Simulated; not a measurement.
# SiH₄ (singlet): one geometry, many settings at distance H1–H2 along a hydrogen transfer = 0.981 Å

Aim: run SiH₄ (singlet) at one geometry under a spread of methods and options, and see what each costs and gives.

Computed with an electronic-structure code, Gaussian basis. Level: the settings change from run to run.

10 further runs of the same task are left out: 1 for a mislabelled method, 9 that didn't finish.

## 1. What is computed

The geometry derives from fragments relaxed apart (PBE0/def2-TZVP) and kept rigid, so it is no stationary point. A hydrogen atom is moved between rigid fragments.

5 atoms, charge 0, spin multiplicity 1.

Atoms are counted from 1 here; the program's logs count them from 0.

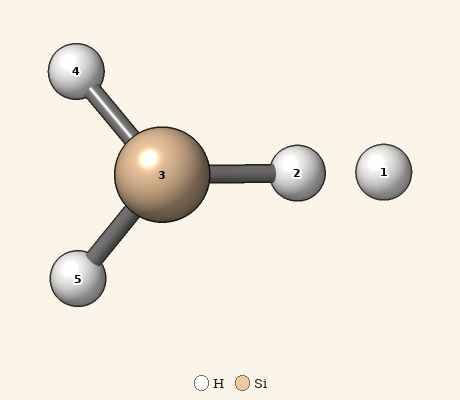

The structure; hydrogen white, silicon light orange; atoms are numbered from 1 in the order of the file.

## 2. CCSDT(Q)/B on RHF/6-31G

Contents of in.yaml:

```yaml
crystal:
  periodic: [false, false, false]
  atoms:
    - {symbol: H, position_ang: [-2.427291, 0.054876, 0.000000]}
    - {symbol: H, position_ang: [-1.446291, 0.054876, 0.000000]}
    - {symbol: Si, position_ang: [0.088709, 0.054876, 0.000000]}
    - {symbol: H, position_ang: [0.700889, -0.819409, 1.090012]}
    - {symbol: H, position_ang: [0.700889, -0.819409, -1.090012]}
basis:
  gaussian: {orbitals: 6-31G}
magnetization: {spin_polarized: false}
correlation: {method: ccsdt_q_b, electrons: outside_noble_gas}
scf: {lower_state_search: light}
```

Run with:

```console
$ dft run in.yaml --threads 1 --pin off --events-out ev --progress --plain --max-ram 2393MiB
```

Output:

```text
Functional definition: HF
  name "HF"
  cite "Fock, Z. Phys. 61, 126 (1930) doi:10.1007/BF01340294"
  parent pbe
  exchange = exact_x
  correlation = 0
450 factors; integrals over basis functions are off by at most 8.2e-8 eV
mean field evaluation 1: about -7918.6714 eV, gradient 8.4e0 eV
mean field evaluation 2: about -7918.6727 eV, gradient 8.4e0 eV
mean field evaluation 4: about -7919.0978 eV, gradient 4.6e-1 eV
mean field evaluation 8: about -7919.0998 eV, gradient 1.6e-6 eV
mean field evaluation 16: about -7919.0986 eV, gradient 2.8e-2 eV
mean field -7919.09979603 eV, -291.0215497456 hartree, gradient 1.9e-6 eV, S^2 0.000000; 0 other end points of the search recorded, 0 dependent functions left out; unrestricted orbitals would lower it
5 core orbitals not correlated: weight in the atoms' cores, before any rotation towards them, 1.000 or more for the frozen orbitals, at most 0.000 for the correlated occupied ones
reference -7919.09979603 eV, -291.0215497456 hartree; 4, 4 occupied and 12, 12 virtual orbitals, 450 factors
second order -1.98677604 eV of doubles, -0.00000000 eV of singles
cycle   1  -2.50388680 eV  change   -5.2e-1 eV  update   8.3e-2
cycle   2  -2.91472155 eV  change   -4.1e-1 eV  update   4.9e-2
cycle   3  -2.96283843 eV  change   -4.8e-2 eV  update   2.2e-2
cycle   4  -2.98734862 eV  change   -2.5e-2 eV  update   1.2e-2
cycle   5  -2.99289247 eV  change   -5.5e-3 eV  update   5.3e-3
cycle   6  -2.99004333 eV  change    2.8e-3 eV  update   2.2e-3
cycle   7  -2.99110885 eV  change   -1.1e-3 eV  update   1.1e-3
cycle   8  -2.99165542 eV  change   -5.5e-4 eV  update   3.8e-4
cycle   9  -2.99128396 eV  change    3.7e-4 eV  update   1.3e-4
cycle  10  -2.99130902 eV  change   -2.5e-5 eV  update   5.8e-5
cycle  11  -2.99130457 eV  change    4.5e-6 eV  update   2.4e-5
cycle  12  -2.99131143 eV  change   -6.9e-6 eV  update   8.5e-6
cycle  13  -2.99130399 eV  change    7.4e-6 eV  update   3.5e-6
cycle  14  -2.99130237 eV  change    1.6e-6 eV  update   1.0e-6
cycle  15  -2.99130278 eV  change   -4.2e-7 eV  update   4.6e-7
cycle  16  -2.99130313 eV  change   -3.5e-7 eV  update   1.8e-7
perturbative correction -0.00299050 eV, -0.0001098990 hartree
Total energy: -7922.09408967 eV, -291.1315880070 hartree
```

Wall time 0.72 s (1 thread of Arm Neoverse V1, shared host).

From the report: correlation -2.9943 eV; T1 0.026; largest double amplitude 0.26.

## 3. MP2 on UHF/6-31++G**

in.yaml: that of step 2 with these lines changed.

```diff
@@ -9,5 +9,6 @@
 basis:
-  gaussian: {orbitals: 6-31G}
-magnetization: {spin_polarized: false}
-correlation: {method: ccsdt_q_b, electrons: outside_noble_gas}
-scf: {lower_state_search: light}
+  gaussian: {orbitals: "6-31++G**", fitting: {mean_field: def2-universal-jkfit}, point_charges: [{charge: -0.50, position_ang: [3.755, 0.733, -0.518]}]}
+magnetization: {spin_polarized: true, initial_magnetization: 0}
+correlation: {method: mp2, electrons: valence}
+scf: {lower_state_search: full}
+output: {forces: true}
```

Same command.

Output:

```text
Functional definition: HF
  name "HF"
  cite "Fock, Z. Phys. 61, 126 (1930) doi:10.1007/BF01340294"
  parent pbe
  exchange = exact_x
  correlation = 0
200 factors; integrals over basis functions are off by at most 3.6e-1 eV
mean field evaluation 1: about -7919.8162 eV, gradient 6.2e0 eV
mean field evaluation 2: about -7920.2766 eV, gradient 1.7e0 eV
mean field evaluation 4: about -7920.3245 eV, gradient 9.5e-2 eV
mean field evaluation 8: about -7920.4951 eV, gradient 1.1e0 eV
mean field evaluation 16: about -7920.8649 eV, gradient 6.2e-1 eV
mean field evaluation 32: about -7916.2606 eV, gradient 1.4e1 eV
mean field -7920.87780095 eV, -291.0868902212 hartree, gradient 1.1e-6 eV, S^2 0.757747; 8 other end points of the search recorded, 0 dependent functions left out
5 core orbitals not correlated: weight in the atoms' cores, before any rotation towards them, 1.000 or more for the frozen orbitals, at most 0.000 for the correlated occupied ones
reference -7920.87780095 eV, -291.0868902212 hartree; 4, 4 occupied and 38, 38 virtual orbitals, 200 factors
second order -2.75411638 eV of doubles, -0.00000000 eV of singles
the calculation of the forces begins
mean field evaluation 64: about -7920.8778 eV, gradient 1.1e-6 eV
Total energy: -7923.63191733 eV, -291.1881021314 hartree
Atom 0 at    -2.427291     0.054876     0.000000 Å, force     0.570779    -0.489583    -0.003802 eV/Å
Atom 1 at    -1.446291     0.054876     0.000000 Å, force    -2.788327     0.492595     0.015886 eV/Å
Atom 2 at     0.088709     0.054876     0.000000 Å, force     3.611832    -0.977088    -0.073802 eV/Å
Atom 3 at     0.700889    -0.819409     1.090012 Å, force    -0.632763     0.477023     0.020206 eV/Å
Atom 4 at     0.700889    -0.819409    -1.090012 Å, force    -0.667515     0.496694     0.020685 eV/Å
Dipole moment:     0.177775     0.097636    -0.018287 e Å
```

Run time: 0.57 s. Hardware: 1 thread of Arm Neoverse V1, shared host.

From the report: ⟨S²⟩ of the determinant 0.758 (pure singlet: 0.00). The determinant is far from a pure spin state, so its energy mixes those of several spin states (harmless only where they are near-degenerate, as at dissociation).

## 4. MP2 on UHF/6-31G*

in.yaml: that of step 3 with these lines changed.

```diff
@@ -9,6 +9,4 @@
 basis:
-  gaussian: {orbitals: "6-31++G**", fitting: {mean_field: def2-universal-jkfit}, point_charges: [{charge: -0.50, position_ang: [3.755, 0.733, -0.518]}]}
+  gaussian: {orbitals: "6-31G*", point_charges: [{charge: -1.00, position_ang: [4.338, 0.417, 0.141]}]}
 magnetization: {spin_polarized: true, initial_magnetization: 0}
 correlation: {method: mp2, electrons: valence}
-scf: {lower_state_search: full}
-output: {forces: true}
```

Same command.

Output:

```text
Functional definition: HF
  name "HF"
  cite "Fock, Z. Phys. 61, 126 (1930) doi:10.1007/BF01340294"
  parent pbe
  exchange = exact_x
  correlation = 0
293 factors; integrals over basis functions are off by at most 7.9e-4 eV
mean field evaluation 1: about -7919.6812 eV, gradient 5.9e0 eV
mean field evaluation 2: about -7919.6973 eV, gradient 5.9e0 eV
mean field evaluation 4: about -7920.0958 eV, gradient 2.9e-1 eV
mean field evaluation 8: about -7920.0974 eV, gradient 2.0e-6 eV
mean field evaluation 16: about -7920.6916 eV, gradient 5.8e-4 eV
mean field evaluation 32: about -7914.5550 eV, gradient 1.5e1 eV
mean field -7920.69155238 eV, -291.0800457125 hartree, gradient 3.0e-6 eV, S^2 0.765957; 5 other end points of the search recorded, 0 dependent functions left out
5 core orbitals not correlated: weight in the atoms' cores, before any rotation towards them, 1.000 or more for the frozen orbitals, at most 0.000 for the correlated occupied ones
reference -7920.69155238 eV, -291.0800457125 hartree; 4, 4 occupied and 18, 18 virtual orbitals, 293 factors
second order -2.08780833 eV of doubles, -0.00000000 eV of singles
Total energy: -7922.77936072 eV, -291.1567712536 hartree
```

It took 0.21 s on 1 thread of Arm Neoverse V1, shared host.

From the report: ⟨S²⟩ of the determinant 0.766 (pure singlet: 0.00). The determinant is far from a pure spin state, so its energy mixes those of several spin states (harmless only where they are near-degenerate, as at dissociation).

## 5. HF/6-31G

in.yaml: that of step 4 with these lines changed.

```diff
@@ -9,4 +9,6 @@
 basis:
-  gaussian: {orbitals: "6-31G*", point_charges: [{charge: -1.00, position_ang: [4.338, 0.417, 0.141]}]}
-magnetization: {spin_polarized: true, initial_magnetization: 0}
-correlation: {method: mp2, electrons: valence}
+  gaussian: {orbitals: 6-31G, point_charges: [{charge: 0.50, position_ang: [5.584, -0.886, -0.552]}]}
+magnetization: {spin_polarized: false}
+hamiltonian: {xc: hf}
+accuracy: high
+output: {forces: true, orbitals: {seedname: orbitals}}
```

The command is unchanged.

Output:

```text
Functional definition: HF
  name "HF"
  cite "Fock, Z. Phys. 61, 126 (1930) doi:10.1007/BF01340294"
  parent pbe
  exchange = exact_x
  correlation = 0
469 factors; integrals over basis functions are off by at most 3.7e-9 eV
mean field evaluation 1: about -7918.6376 eV, gradient 8.8e0 eV
mean field evaluation 2: about -7918.6391 eV, gradient 8.8e0 eV
mean field evaluation 4: about -7919.1101 eV, gradient 5.0e-1 eV
mean field evaluation 8: about -7919.1124 eV, gradient 8.9e-7 eV
mean field -7919.11240948 eV, -291.0220132812 hartree, gradient 1.4e-8 eV, S^2 0.000000; 0 other end points of the search recorded, 0 dependent functions left out
the calculation of the forces begins
reference -7919.11240948 eV, -291.0220132812 hartree; 9, 9 occupied and 12, 12 virtual orbitals, 469 factors
Total energy: -7919.11240948 eV, -291.0220132812 hartree
Atom 0 at    -2.427291     0.054876     0.000000 Å, force     2.914827    -0.735475     0.001876 eV/Å
Atom 1 at    -1.446291     0.054876     0.000000 Å, force    -6.384331     0.476525    -0.003089 eV/Å
Atom 2 at     0.088709     0.054876     0.000000 Å, force     4.393886     0.724009     0.022114 eV/Å
Atom 3 at     0.700889    -0.819409     1.090012 Å, force    -0.471259    -0.222784     0.338729 eV/Å
Atom 4 at     0.700889    -0.819409    -1.090012 Å, force    -0.451565    -0.236949    -0.358025 eV/Å
Dipole moment:    -0.287016    -0.092777     0.007428 e Å
```

Wall time 0.3 s (1 thread of Arm Neoverse V1, shared host).

## 6. CISDT/STO-3G

in.yaml: that of step 5 with these lines changed.

```diff
@@ -9,6 +9,4 @@
 basis:
-  gaussian: {orbitals: 6-31G, point_charges: [{charge: 0.50, position_ang: [5.584, -0.886, -0.552]}]}
-magnetization: {spin_polarized: false}
-hamiltonian: {xc: hf}
+  gaussian: {orbitals: STO-3G, fitting: {mean_field: def2-universal-jkfit}}
+correlation: {active_space: {ras: {orbitals: [4, 0, 4], electrons: 8, max_holes: 3, max_particles: 3}, fixed_orbitals: true}}
 accuracy: high
-output: {forces: true, orbitals: {seedname: orbitals}}
```

Same command.

Output:

```text
Functional definition: HF
  name "HF"
  cite "Fock, Z. Phys. 61, 126 (1930) doi:10.1007/BF01340294"
  parent pbe
  exchange = exact_x
  correlation = 0
200 factors; integrals over basis functions are off by at most 7.5e-3 eV
mean field evaluation 1: about -7828.1230 eV, gradient 9.0e0 eV
mean field evaluation 2: about -7828.5338 eV, gradient 2.0e0 eV
mean field evaluation 4: about -7828.5615 eV, gradient 1.8e-1 eV
mean field -7828.56211884 eV, -287.6943514775 hartree, gradient 2.8e-8 eV, S^2 0.000000; 0 other end points of the search recorded, 0 dependent functions left out
reference -7828.56211884 eV, -287.6943514775 hartree; 9, 9 occupied and 4, 4 virtual orbitals, 200 factors
state -7831.10813613 eV, -287.7879158869 hartree
Total energy: -7831.10813613 eV, -287.7879158869 hartree
```

It took 0.12 s on 1 thread of Arm Neoverse V1, shared host.

From the report: 789 determinants.

(Continued in part 2 of 2.)
